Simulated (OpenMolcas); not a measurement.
V²⁺: multiconfigurational calculation

V²⁺, among 8 point charges of −1 e at 1.88 Å, cube (Oh), whose field is part of the energies. Computed at this level: state-averaged CASSCF, active space 3 electrons in the shell 3d, basis ANO-RCC-VDZP, DKH2 scalar Hamiltonian, spin-orbit coupling by RASSI with atomic mean-field integrals (OpenMolcas).

Input:
```
&GATEWAY
Coord
1

V 0.0 0.0 0.0
Basis=ANO-RCC-VDZP
Group=XYZ
NoMove
AngMom=0.0 0.0 0.0
AMFI
XField
4 Angstrom 0
1.085419 1.085419 1.085419 -1.000000
1.085419 1.085419 -1.085419 -1.000000
1.085419 -1.085419 1.085419 -1.000000
1.085419 -1.085419 -1.085419 -1.000000
&SEWARD
&RASSCF
FileOrb=start.orb
Symmetry=1
Spin=4
nActEl=3 0 0
Inactive=3 6
Ras2=5 0
CIRoot=10 10 1
SDav=10
CIMx=300
Iter=120 100
PrWF=0.3
OrbListing=Nothing
MaxOrb=0
>>> COPY $Project.JobIph JOB001
&RASSCF
FileOrb=start.orb
Symmetry=1
Spin=2
nActEl=3 0 0
Inactive=3 6
Ras2=5 0
CIRoot=40 40 1
SDav=40
CIMx=300
Iter=120 100
PrWF=0.3
OrbListing=Nothing
MaxOrb=0
>>> COPY $Project.JobIph JOB002
&RASSI
NrOfJobIphs=2 10 40
1 2 3 4 5 6 7 8 9 10
1 2 3 4 5 6 7 8 9 10 11 12 13 14 15 16 17 18 19 20 21 22 23 24 25 26 27
28 29 30 31 32 33 34 35 36 37 38 39 40
IphNames
JOB001
JOB002
EJob
SpinOrbit
DIPRint=1.0
SOCoupling=1000.0
Subsets=2
Property=9
'ANGMOM' 1 'ANGMOM' 2 'ANGMOM' 3 'MLTPL  1' 1 'MLTPL  1' 2 'MLTPL  1' 3
'AMFI' 1 'AMFI' 2 'AMFI' 3
SOProperty=3
'ANGMOM' 1 'ANGMOM' 2 'ANGMOM' 3
```

The file start.orb holds starting orbitals from an earlier step. A driver script formed the levels outside the program, from RASSI's spin-orbit matrix and the active-space energies, averaged over the components of each term or state.

Hardware: 1 CPU thread, shared host.

The program's output (extracts):
```
--- SEWARD ---
Basis set label: V.ANO-RCC...5S4P2D1F.

      Electronic valence basis set:
      ------------------
      Associated Effective Charge  23.000000 au
      Associated Actual Charge     23.000000 au
      Nuclear Model: Point charge

      Shell  nPrim  nBasis  Cartesian Spherical Contaminant
         s      21       5        X
         p      15       4        X
         d      10       2                 X
         f       6       1                 X
                  Relativistic Douglas-Kroll-Hess integrals:
                    - DKH order of Hamiltonian: 2
                    - DKH order of Properties : 0
                  Atomic mean-field integrals
--- RASSCF ---
Wave function specifications:
      -----------------------------

      Number of closed shell electrons          18
      Number of electrons in active shells       3
      Max number of holes in RAS1 space          0
      Max nr of electrons in RAS3 space          0
      Number of inactive orbitals                9
      Number of active orbitals                  5
      Number of secondary orbitals              20
      Spin quantum number                      1.5
      State symmetry                             1
Orbital specifications:
      -----------------------

      Symmetry species                           1   2
                                                ag  au
      Frozen orbitals                            0   0
      Inactive orbitals                          3   6
      Active orbitals                            5   0
      RAS1 orbitals                              0   0
      RAS2 orbitals                              5   0
      RAS3 orbitals                              0   0
      Secondary orbitals                         7  13
      Deleted orbitals                           0   0
      Number of basis functions                 15  19
      Number of CSFs                            10
      Number of root(s) required                10
      Iter CI   SX   CI       RASSCF       Energy    max ROT     max BLB   max BLB  Level Ln srch  Step   QN
          iter iter root      energy       change     param      element    value   shift minimum  type update
 Nr of preliminary CI iterations:   1
        1   1    6    0  -951.88095065    0.00E+00  -7.32E-02    5  11 2 -1.23E-01*  0.91   0.00    SX    NO
        2   1    5    0  -951.91032426   -2.94E-02* -1.96E-02    6  12 2  3.62E-02*  0.99   0.00    SX    NO
        3   1    5    0  -951.91275173   -2.43E-03* -1.14E-02    6  12 2  1.50E-02*  1.00   0.00    SX    NO
        4   1    5    0  -951.91346066   -7.09E-04*  6.39E-03    6  12 2  7.39E-03*  1.00   0.00    SX    NO
        5   1    5    0  -951.91368202   -2.21E-04*  8.08E-03    6  12 2  3.63E-03*  1.00   2.30    LS   YES
        6   1    4    0  -951.91378611   -1.04E-04*  1.06E-03    4  10 2 -1.14E-03*  1.00   1.03    QN   YES
        7   1    4    0  -951.91379018   -4.07E-06*  1.30E-03    6  12 2 -6.51E-04*  1.00   2.24    LS   YES
        8   1    4    0  -951.91379197   -1.79E-06*  2.76E-04    3   9 1  3.22E-04*  1.00   1.00    QN   YES
        9   1    4    0  -951.91379227   -2.97E-07* -1.06E-04    6   9 2  1.81E-04*  1.00   1.33    QN   YES
       10   1    4    0  -951.91379231   -4.53E-08* -2.16E-05    6   9 2  4.90E-05   1.00   1.20    QN   YES
       11   1    3    0  -951.91379232   -3.21E-09  -5.95E-06    3   9 1 -6.32E-06   1.00   1.14    QN   YES
      Convergence after 11 iterations
       12   1    3    0  -951.91379232   -1.07E-10  -5.95E-06    3   9 1 -2.77E-06   1.00   1.14    QN   YES
      Natural orbitals and occupation numbers for root  1
      sym 1:   0.055219   0.944781   0.944781   0.055219   1.000000
      Natural orbitals and occupation numbers for root  2
      sym 1:   0.079446   0.920554   0.079446   0.920554   1.000000
      Natural orbitals and occupation numbers for root  3
      sym 1:   0.920079   1.000000   0.079921   0.079921   0.920079
::    RASSCF root number  1 Total energy:   -951.95025573
::    RASSCF root number  2 Total energy:   -951.95025573
::    RASSCF root number  3 Total energy:   -951.95025573
::    RASSCF root number  4 Total energy:   -951.92796646
::    RASSCF root number  5 Total energy:   -951.92796646
::    RASSCF root number  6 Total energy:   -951.92796646
::    RASSCF root number  7 Total energy:   -951.89960620
::    RASSCF root number  8 Total energy:   -951.86788346
::    RASSCF root number  9 Total energy:   -951.86788346
::    RASSCF root number 10 Total energy:   -951.86788346
--- RASSCF ---
Wave function specifications:
      -----------------------------

      Number of closed shell electrons          18
      Number of electrons in active shells       3
      Max number of holes in RAS1 space          0
      Max nr of electrons in RAS3 space          0
      Number of inactive orbitals                9
      Number of active orbitals                  5
      Number of secondary orbitals              20
      Spin quantum number                      0.5
      State symmetry                             1
Orbital specifications:
      -----------------------

      Symmetry species                           1   2
                                                ag  au
      Frozen orbitals                            0   0
      Inactive orbitals                          3   6
      Active orbitals                            5   0
      RAS1 orbitals                              0   0
      RAS2 orbitals                              5   0
      RAS3 orbitals                              0   0
      Secondary orbitals                         7  13
      Deleted orbitals                           0   0
      Number of basis functions                 15  19
      Number of CSFs                            40
      Number of root(s) required                40
      Iter CI   SX   CI       RASSCF       Energy    max ROT     max BLB   max BLB  Level Ln srch  Step   QN
          iter iter root      energy       change     param      element    value   shift minimum  type update
 Nr of preliminary CI iterations:   1
        1   1    3    0  -951.82068691    0.00E+00   1.00E-02    4  11 1 -9.64E-03*  1.00   0.00    SX    NO
        2   1    5    0  -951.82168044   -9.94E-04*  3.93E-03    5  12 2 -9.66E-03*  0.98   0.00    SX    NO
        3   1    5    0  -951.82190401   -2.24E-04*  2.05E-03    5  12 2 -5.01E-03*  0.98   0.00    SX    NO
        4   1    5    0  -951.82196654   -6.25E-05*  1.07E-03    5  12 2 -2.61E-03*  0.98   0.00    SX    NO
        5   1    4    0  -951.82198410   -1.76E-05* -1.19E-03    5  12 2 -1.36E-03*  0.98   2.13    LS   YES
        6   1    4    0  -951.82199095   -6.86E-06* -2.69E-05    5   9 2  1.23E-04*  0.98   1.01    QN   YES
        7   1    4    0  -951.82199097   -1.69E-08*  2.57E-05    5   9 2  4.77E-05   0.98   1.80    QN   YES
        8   1    3    0  -951.82199098   -4.90E-09   5.17E-06    5   9 2 -6.17E-06   0.98   1.04    QN   YES
      Convergence after  8 iterations
        9   1    3    0  -951.82199098   -1.78E-10   5.17E-06    5   9 2 -4.73E-06   0.98   1.04    QN   YES
      Natural orbitals and occupation numbers for root  1
      sym 1:   0.056420   0.070959   0.985317   0.031388   1.855915
      Natural orbitals and occupation numbers for root  2
      sym 1:   0.049425   0.034886   1.855915   0.074457   0.985317
      Natural orbitals and occupation numbers for root  3
      sym 1:   1.452854   0.833068   0.165284   0.163103   0.385691
::    RASSCF root number  1 Total energy:   -951.90118828
::    RASSCF root number  2 Total energy:   -951.90118828
::    RASSCF root number  3 Total energy:   -951.88292653
::    RASSCF root number  4 Total energy:   -951.88292653
::    RASSCF root number  5 Total energy:   -951.88292653
::    RASSCF root number  6 Total energy:   -951.88051350
::    RASSCF root number  7 Total energy:   -951.88051350
::    RASSCF root number  8 Total energy:   -951.88051350
::    RASSCF root number  9 Total energy:   -951.86282846
::    RASSCF root number 10 Total energy:   -951.86282846
::    RASSCF root number 11 Total energy:   -951.86282846
::    RASSCF root number 12 Total energy:   -951.86134342
::    RASSCF root number 13 Total energy:   -951.85268668
::    RASSCF root number 14 Total energy:   -951.85268668
::    RASSCF root number 15 Total energy:   -951.85268668
::    RASSCF root number 16 Total energy:   -951.84566841
::    RASSCF root number 17 Total energy:   -951.84566841
::    RASSCF root number 18 Total energy:   -951.84566841
::    RASSCF root number 19 Total energy:   -951.83739370
::    RASSCF root number 20 Total energy:   -951.83739370
::    RASSCF root number 21 Total energy:   -951.82667033
::    RASSCF root number 22 Total energy:   -951.82667033
::    RASSCF root number 23 Total energy:   -951.82667033
::    RASSCF root number 24 Total energy:   -951.82448524
::    RASSCF root number 25 Total energy:   -951.82448524
::    RASSCF root number 26 Total energy:   -951.82448524
::    RASSCF root number 27 Total energy:   -951.82265435
::    RASSCF root number 28 Total energy:   -951.82265435
::    RASSCF root number 29 Total energy:   -951.78852700
::    RASSCF root number 30 Total energy:   -951.78852700
--- RASSI ---
SPIN-FREE ENERGIES:
  (Shifted by EMIN (a.u.) =       -951.9502557326)

 SF State       Relative EMIN(au)   Rel lowest level(eV)    D:o, cm**(-1)      L_eff

     1             0.0000000000        0.0000000000              0.0000         3.0
     2             0.0000000000        0.0000000000              0.0000         3.0
     3             0.0000000000        0.0000000000              0.0000         3.0
     4             0.0222892699        0.6065219324           4891.9293         3.0
     5             0.0222892699        0.6065219324           4891.9293         3.0
     6             0.0222892699        0.6065219324           4891.9293         3.0
    11             0.0490674556        1.3351934856          10769.0617         4.0
    12             0.0490674556        1.3351934856          10769.0617         4.0
     7             0.0506495361        1.3782440905          11116.2883         3.0
    13             0.0673292048        1.8321209970          14777.0524         3.9
    14             0.0673292048        1.8321209970          14777.0524         3.9
    15             0.0673292048        1.8321209970          14777.0524         3.9
    16             0.0697422292        1.8977827353          15306.6500         4.4
    17             0.0697422292        1.8977827353          15306.6500         4.4
    18             0.0697422292        1.8977827353          15306.6500         4.4
    10             0.0823722725        2.2414637239          18078.6241         1.0
     9             0.0823722725        2.2414637239          18078.6241         1.0
     8             0.0823722725        2.2414637239          18078.6241         1.0
    19             0.0874272771        2.3790174057          19188.0694         2.9
    20             0.0874272771        2.3790174057          19188.0694         2.9
    21             0.0874272771        2.3790174057          19188.0694         2.9
    22             0.0889123123        2.4194272721          19513.9970         4.0
    23             0.0975690576        2.6549893107          21413.9329         4.3
    24             0.0975690576        2.6549893107          21413.9329         4.3
    25             0.0975690576        2.6549893107          21413.9329         4.3
    26             0.1045873268        2.8459661457          22954.2650         4.6
    27             0.1045873268        2.8459661457          22954.2650         4.6
    28             0.1045873268        2.8459661457          22954.2650         4.6
    29             0.1128620276        3.0711322257          24770.3519         4.2
    30             0.1128620276        3.0711322257          24770.3519         4.2
    31             0.1235854017        3.3629300992          27123.8605         3.2
    32             0.1235854017        3.3629300992          27123.8605         3.2
    33             0.1235854017        3.3629300992          27123.8605         3.2
    34             0.1257704910        3.4223894079          27603.4321         4.2
    35             0.1257704910        3.4223894079          27603.4321         4.2
    36             0.1257704910        3.4223894079          27603.4321         4.2
    37             0.1276013857        3.4722105931          28005.2671         3.3
    38             0.1276013857        3.4722105931          28005.2671         3.3
    39             0.1617287328        4.4008630162          35495.3540         3.0
    40             0.1617287328        4.4008630162          35495.3540         3.0
Eigenvalues of complex Hamiltonian:
   -----------------------------------
  (Shifted by EMIN (a.u.) =       -951.9502557326)

 SO State       Relative EMIN(au)   Rel lowest level(eV)    D:o, cm**(-1)     J-value

     1            -0.0006866887        0.0000000000              0.0000         2.2
     2            -0.0006866887        0.0000000000              0.0000         2.2
     3            -0.0006866887        0.0000000000              0.0000         2.2
     4            -0.0006866887        0.0000000000              0.0000         2.2
     5            -0.0006263000        0.0016432607             13.2538         2.3
     6            -0.0006263000        0.0016432607             13.2538         2.3
     7             0.0003625030        0.0285499602            230.2710         3.4
     8             0.0003625030        0.0285499602            230.2710         3.3
     9             0.0003625030        0.0285499602            230.2710         2.6
    10             0.0003625030        0.0285499602            230.2710         2.7
    11             0.0009889118        0.0455954128            367.7518         3.4
    12             0.0009889118        0.0455954128            367.7518         3.4
    13             0.0219269237        0.6153477421           4963.1143         2.5
    14             0.0219269237        0.6153477421           4963.1143         2.5
    15             0.0221032998        0.6201471806           5001.8243         2.7
    16             0.0221032998        0.6201471806           5001.8243         2.7
    17             0.0221032998        0.6201471806           5001.8243         2.6
    18             0.0221032998        0.6201471806           5001.8243         2.6
    19             0.0225007221        0.6309615925           5089.0484         2.9
    20             0.0225007221        0.6309615925           5089.0484         2.9
    21             0.0225360383        0.6319225959           5096.7995         3.0
    22             0.0225360383        0.6319225959           5096.7995         2.8
    23             0.0225360383        0.6319225959           5096.7995         3.0
    24             0.0225360383        0.6319225959           5096.7995         3.1
    25             0.0490391152        1.3531080575          10913.5525         3.1
    26             0.0490391152        1.3531080575          10913.5525         3.1
    27             0.0490391152        1.3531080575          10913.5525         3.2
    28             0.0490391152        1.3531080575          10913.5525         3.2
    29             0.0506553288        1.3970874707          11268.2704         2.6
    30             0.0506553288        1.3970874707          11268.2704         3.0
    31             0.0506553288        1.3970874707          11268.2704         3.0
    32             0.0506553288        1.3970874707          11268.2704         2.6
    33             0.0668728583        1.8383889281          14827.6067         2.8
    34             0.0668728583        1.8383889281          14827.6067         2.8
    35             0.0675129093        1.8558056048          14968.0816         3.1
    36             0.0675129093        1.8558056048          14968.0816         3.1
    37             0.0675129093        1.8558056048          14968.0816         3.4
    38             0.0675129093        1.8558056048          14968.0816         3.4
    39             0.0692772275        1.9038151472          15355.3047         3.5
    40             0.0692772275        1.9038151472          15355.3047         3.5
    41             0.0700371146        1.9244927284          15522.0807         3.8
Weights of the five most important spin-orbit-free states for each spin-orbit state.

 SO State  Total energy (au)           Spin-free states, spin, and weights
 -------------------------------------------------------------------------------------------------------
    1        -0.000687       3 1.5  0.5475    2 1.5  0.2544    1 1.5  0.1954    6 1.5  0.0008    5 1.5  0.0008
    2        -0.000687       2 1.5  0.4982    3 1.5  0.2747    1 1.5  0.2244    5 1.5  0.0012    4 1.5  0.0007
    3        -0.000687       1 1.5  0.4417    2 1.5  0.3997    3 1.5  0.1560    4 1.5  0.0011    6 1.5  0.0007
    4        -0.000687       1 1.5  0.4683    3 1.5  0.3515    2 1.5  0.1775    6 1.5  0.0011    5 1.5  0.0006
    5        -0.000626       2 1.5  0.3332    1 1.5  0.3332    3 1.5  0.3332    5 1.5  0.0001    4 1.5  0.0001
    6        -0.000626       1 1.5  0.3332    3 1.5  0.3332    2 1.5  0.3332    5 1.5  0.0001    6 1.5  0.0001
    7         0.000363       3 1.5  0.5783    1 1.5  0.2780    2 1.5  0.1422    6 1.5  0.0004    5 1.5  0.0004
    8         0.000363       3 1.5  0.5195    1 1.5  0.3995    2 1.5  0.0795    6 1.5  0.0004    5 1.5  0.0004
    9         0.000363       2 1.5  0.5218    1 1.5  0.3776    3 1.5  0.0991    4 1.5  0.0004    5 1.5  0.0004
   10         0.000363       2 1.5  0.5879    1 1.5  0.2763    3 1.5  0.1344    4 1.5  0.0004    5 1.5  0.0004
   11         0.000989       3 1.5  0.3331    2 1.5  0.3331    1 1.5  0.3331    5 1.5  0.0001    6 1.5  0.0001
   12         0.000989       3 1.5  0.3331    2 1.5  0.3331    1 1.5  0.3331    5 1.5  0.0001    4 1.5  0.0001
```

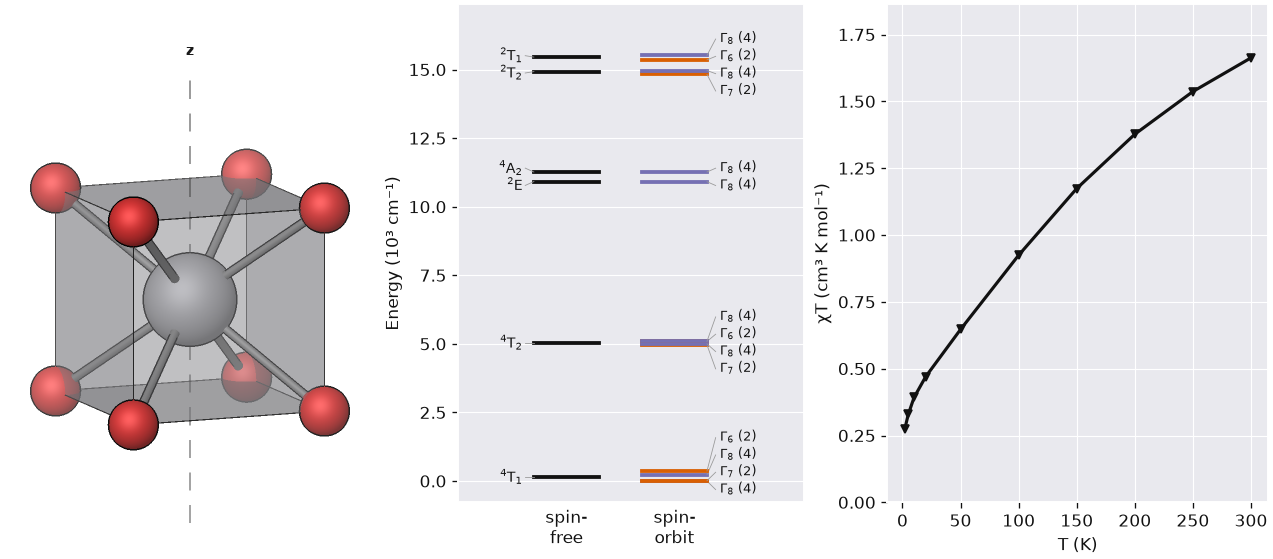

V²⁺ (3d³) among 8 point charges of −1 e at 1.88 Å, arranged as: cube (Oh), with its levels and susceptibility. Labels give the representation in O, Td, D4 or D3 as the site allows (double group for half-integer spin) where it could be assigned and, in brackets, the degeneracy; spin-free states, where drawn, share the zero of the spin-orbit levels. Powder susceptibility by Van Vleck's formula. The ground level is Γ₈, 4-fold degenerate, 100 % from states of spin multiplicity 4. The next level lies at 13 cm⁻¹ (Γ₇). The lowest spin-free state is ⁴T₁, from the free-ion F term; of the same spin there follow at 4,890 cm⁻¹ (⁴T₂) and 11,100 cm⁻¹ (⁴A₂) above it. χT is 0.274 cm³ K mol⁻¹ at 2 K and 1.66 at 300 K, an effective moment of 3.65 μB.

Summary:

| quantity | value |
| --- | --- |
| outcome | converged |
| energy of the lowest spin-free term | −951.95026 hartree |
| energy of the lowest spin-orbit level | −951.95094 hartree |
| largest spread among components of a term | 0.0 cm⁻¹ |
| wall time | 15 s |

Notes:

Without dynamic correlation the splittings between terms come out too large, often by 20 to 50 %. Caveats: point charges lack covalency, field too small at true ligand charges.
